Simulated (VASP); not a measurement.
# How the atoms sit in SrMoO₃

SrMoO₃ (space group Pm3̄m, No. 221); a = 3.953 Å. Cell and atoms were relaxed with PBEsol in VASP.

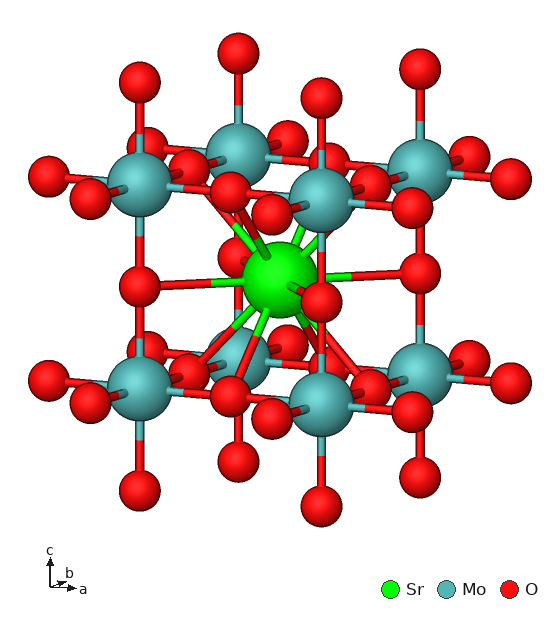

Atoms beyond the cell are drawn where they complete the neighbours of those inside.

**By how many O atoms is Sr surrounded, and in which shape?** Twelve O, at the corners of a regular cuboctahedron, 2.80 Å away.

**By how many O atoms is Mo surrounded, and in which shape?** Six O, at the corners of a regular octahedron, 1.98 Å away.

Cost of the run (VASP, cell relaxation, PBEsol, SrMoO3, 5 atoms, k-mesh 8×8×8, cutoff 520 eV): 17 s of wall time on 8 MPI ranks of Intel Xeon 6975P-C (Granite Rapids), shared host.
